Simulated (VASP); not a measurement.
# Electron bands of GaN

GaN in the hexagonal space group P6₃mc; a = 3.183 Å and c = 5.181 Å. The bands below were calculated in VASP with the r²SCAN functional and spin–orbit coupling (7 × 7 × 4 k-points). Zero is the top of the valence band.

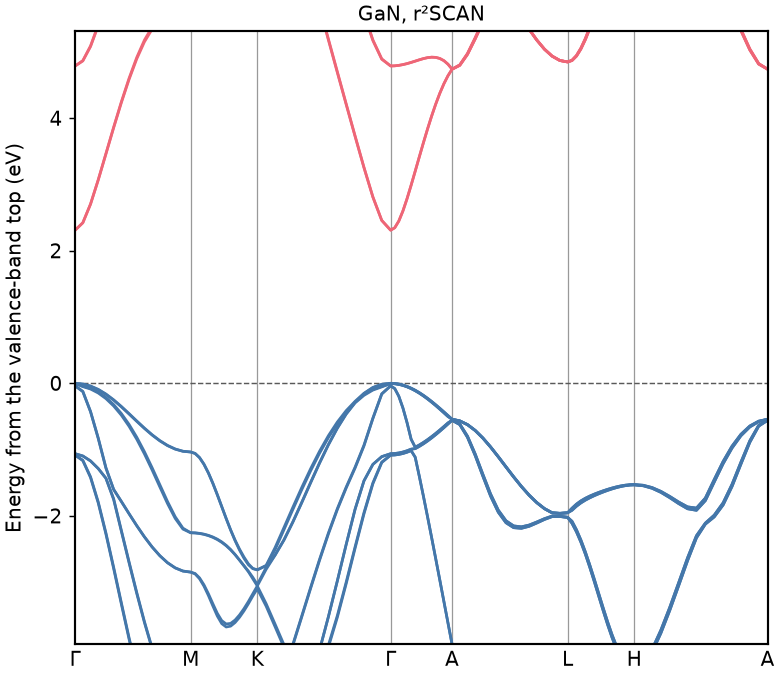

Both band edges lie at Γ on this path. The smallest gap on the path, 2.31 eV, is a vertical one to within 0.01 eV.

| point | highest filled (eV) | lowest empty (eV) | difference (eV) |
| --- | --- | --- | --- |
| Γ | 0.00 | 2.31 | 2.31 |
| M | −1.04 | 5.53 | 6.57 |
| K | −2.82 | 5.53 | 8.35 |
| A | −0.54 | 4.74 | 5.28 |
| L | −1.95 | 4.85 | 6.80 |
| H | −1.53 | 6.98 | 8.51 |

Some of these levels lie outside the frame of the plot.

Measured cost: 14 min on 4 MPI ranks of AMD EPYC 7R43 (Zen 3), shared host (VASP, SCF and bands, r2SCAN+rVV10, spin-orbit, GaN, 4 atoms, k-mesh 7×7×4, cutoff 520 eV).
